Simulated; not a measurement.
## Energy of GaP along a strain of the cell

System: GaP (2 atoms in the cell).
Method: DFT PBE, scalar-relativistic, plane waves, PAW, no spin polarisation.

The 5 runs differ only in the geometry, by a strain of the cell at fixed fractional positions. Against run 3, the strain is εxx = η and εzz = η. The structure derives from an entry of the Crystallography Open Database.

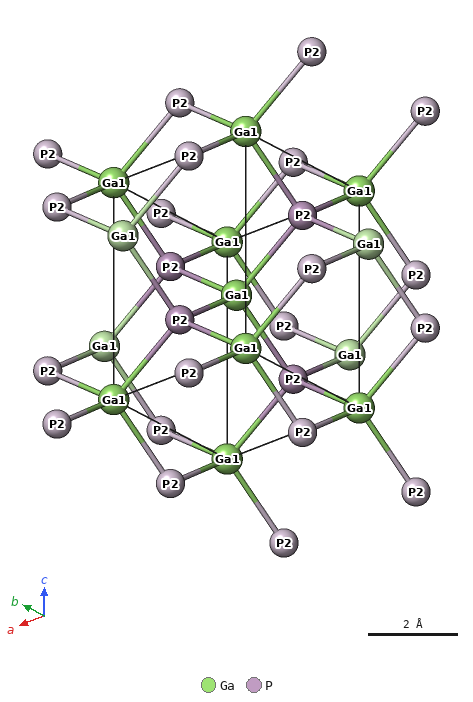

Figure 1. The structure of run 3 (ball-and-stick view of the cell 2 times as large as that of the calculation, set on its symmetry axes, seen at an oblique angle; neighbours outside the cell are drawn fainter; atoms are numbered from 1 in the order of the input).

**Input of run 3**
```yaml
crystal:
  lattice:
    - [0.0, 2.7525368112, 2.7891455508]
    - [2.7891455508, 0.0, 2.7891455508]
    - [2.7891455508, 2.7525368112, 0.0]
  atoms:
    - { symbol: Ga, position: [0.0, 0.0, 0.0] }
    - { symbol: P, position: [0.75, 0.75, 0.75] }
basis:
  ecutwfc: 420
kpoints:
  mp_grid: { grid: [8, 8, 8] }
hamiltonian:
  xc: pbe
scf:
  occupations: { method: gaussian, width: 0.05 }
output:
  forces: true
  stress: true
  eigenvalues: true
```

Command:
```bash
dft run input.yaml --threads 1 --pin off --max-ram 2048MiB --backend cpu --events-out ev --progress --plain --runs-dir out
```

Run 4 differs from it as follows:
```diff
-    - [0.0, 2.7525368112, 2.7891455508]
-    - [2.7891455508, 0.0, 2.7891455508]
-    - [2.7891455508, 2.7525368112, 0.0]
+    - [0.0, 2.7525368112, 2.8260295441]
+    - [2.8260295441, 0.0, 2.8260295441]
+    - [2.8260295441, 2.7525368112, 0.0]
```

**Results, with one run withheld**

```csv
run,strain parameter η (%),"free energy per atom, from the lowest run given (meV)",pressure (GPa),gap on the mesh (eV)
1,−5.2600,37.53,7.55,1.35
2,−3.9475,14.11,4.73,1.47
3,0.0000,0.00,−1.88,1.32
4,1.3224,?,?,?
5,2.6350,29.46,−5.02,0.82
```

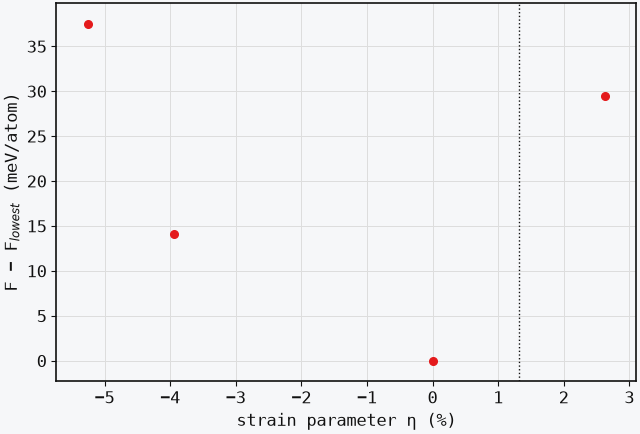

Figure 2. Free energy per atom of the runs given; the dotted line marks run 4.

What should run 4 give?

A quadratic polynomial in the coordinate, fitted to the 4 runs given, misses them by at most 1.11 meV per atom. With x = η + 1.6431, it reads F = −3.0281 − 2.4642 x + 2.3661 x² (meV per atom). At run 4 it gives 10.47 meV per atom, and the run itself gives 11.40. The fit has its minimum at η = −1.1224 %. So low a polynomial doesn't follow these energies more closely. The gap on the mesh lies between 0.82 eV (run 5) and 1.47 eV (run 2); run 4 has 1.07 eV. These are gaps of this functional on this mesh, which can miss the band edges; they aren't the measured gap.

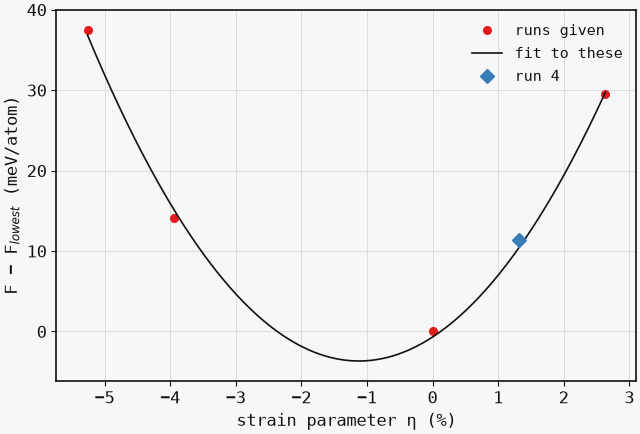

Figure 3. The fit and the withheld run.

**Output, shortened to warnings, some set-up lines, iterations and results (run 4)**
```
Basis set: ecut = 420 eV, 877 PW (Γ), exchange–correlation on 54×54×54 points (8 copies of the dense FFT grid, shifted against one another)
Symmetry: 8 space group operations
k-points: 59 of 512 (time reversal used)
Initial density: superposition of atomic densities (neutral atoms: chi_scale 0, normalization atom), corrected by the library's trained network
[...]
SCF iter   1: F=—  HF=-4539.527614 eV  |F-HF|=—  |Δ(HF+E_count)|=         —  Δρ=1.52e-3  dr2=1.50e-3  ethr=1.77e-3  ⟨swp⟩=6.2  Hψ=4931  notcnv=0
SCF iter   2: F=—  HF=-4539.526976 eV  |F-HF|=—  |Δ(HF+E_count)|=   6.39e-4  Δρ=1.01e-3  dr2=3.78e-4  ethr=8.36e-6  ⟨swp⟩=2.1  Hψ=1897  notcnv=0
SCF iter   3: F=—  HF=-4539.526870 eV  |F-HF|=—  |Δ(HF+E_count)|=   1.06e-4  Δρ=2.95e-4  dr2=4.76e-5  ethr=2.10e-6  ⟨swp⟩=2.0  Hψ=1277  notcnv=0
SCF iter   4: F=—  HF=-4539.526920 eV  |F-HF|=—  |Δ(HF+E_count)|=   4.99e-5  Δρ=1.09e-4  dr2=5.65e-6  ethr=2.65e-7  ⟨swp⟩=2.0  Hψ=989  notcnv=0
SCF iter   5: F=—  HF=-4539.526927 eV  |F-HF|=—  |Δ(HF+E_count)|=   7.68e-6  Δρ=2.18e-5  dr2=3.19e-7  ethr=3.14e-8  ⟨swp⟩=2.0  Hψ=1305  notcnv=0
SCF iter   6: F=-4539.526928 eV  HF=-4539.526928 eV  |F-HF|=9.48e-9  |Δ(HF+E_count)|=   4.20e-7  Δρ=1.12e-5  dr2=2.86e-8  ethr=5.56e-10  ⟨swp⟩=7.0  Hψ=4147  notcnv=0
SCF 1 converged in 6 iterations: F = -4539.526928 eV  dr2 = 2.86e-8
SCF converged after 6 iterations
Free energy (F): -4539.526928 eV
Harris-Foulkes:  -4539.526928 eV  (|F-HF|=9.48e-9)
Internal energy: -4539.526928 eV  (E = F + TS)
E sigma→0 (E₀):  -4539.526928 eV
Fermi energy:    6.708411 eV
--- Per-component energies (eV) ---
  E_band       = -73.006833
  E_kinetic    = 183.850158
  E_local      = -2255.108503  (includes V_loc(G=0)·N_el)
  E_nonlocal   = 458.808718
  E_hartree    = 1038.370129
  E_xc         = -129.515975
  E_vxc        = -117.353630  (∫ρ·V_xc dr)
  E_paw        = -2558.837671  (= ΣΔE_a)
  E_vpaw       = -419.936263  (= ΣTr[D̂ρ^β])
  E_aug_tail   = -0.000100  (compensation charges beyond the density's cutoff)
  E_ewald      = -1277.093683
  E_smearing   = -0.000000  (= −TS)
  E_closure    = -0.000000  (closes the sum)
  Σ components = -4539.526928   (vs F -4539.526928, Δ=0.00e0)
--- Forces (eV/Å), atoms counted from 1 ---
  atom   1  Ga    -0.00000000     0.00000000     0.00000000
  atom   2  P      0.00000000     0.00000000     0.00000000
  max |Σ_I F_I| component: 8.33e-17 eV/Å
--- Stress (GPa, compression-positive) ---
       -4.168256       0.000000      -0.000000
        0.000000      -2.364280       0.000000
       -0.000000       0.000000      -4.168256
  P = ⅓ Tr σ = -3.5669 GPa (-35.669 kbar)
```

Time and hardware: 5 timed runs behind this (PBE single point; inputs of 2 atoms) took 5.8 to 7.3 s of wall time each (median 6.1 s), on one thread of Arm Neoverse N1. The hosts were shared, so the times are rough. The program was a development build.
